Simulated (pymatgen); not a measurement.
# Two forms of FeB told apart by their powder lines

FeB is shown here in two structures: orthorhombic Cmcm with a = 2.905 Å, b = 7.584 Å and c = 2.921 Å, and tetragonal I4₁/amd with a = 2.918 Å and c = 15.334 Å; both cells were computed by DFT. Both patterns are computed, not measured: kinematic X-ray intensities for Cu Kα radiation (1.5418 Å) from 10° to 95°, with the atoms at rest and neutral spherical atoms. Lines under 1 % of the strongest are left out.

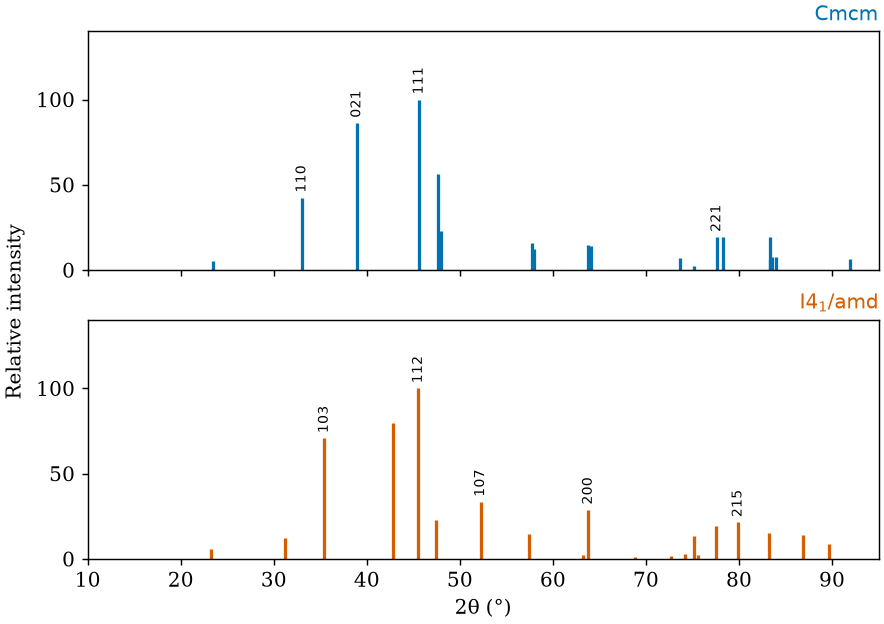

A line at 38.92° (86 %) points to Cmcm: I4₁/amd has none within 0.6° of it. A line at 42.78° (80 %) points to I4₁/amd: Cmcm has none within 0.6° of it. The Cmcm form takes 8.0 Å³ an atom, the I4₁/amd form 8.2 Å³. The simulation doesn't tell which of the two is stable.

Run times and hardware (pymatgen, X-ray powder pattern, FeB): 2 runs, 1.4 s each, on 1 thread of Arm Neoverse V1, shared host.
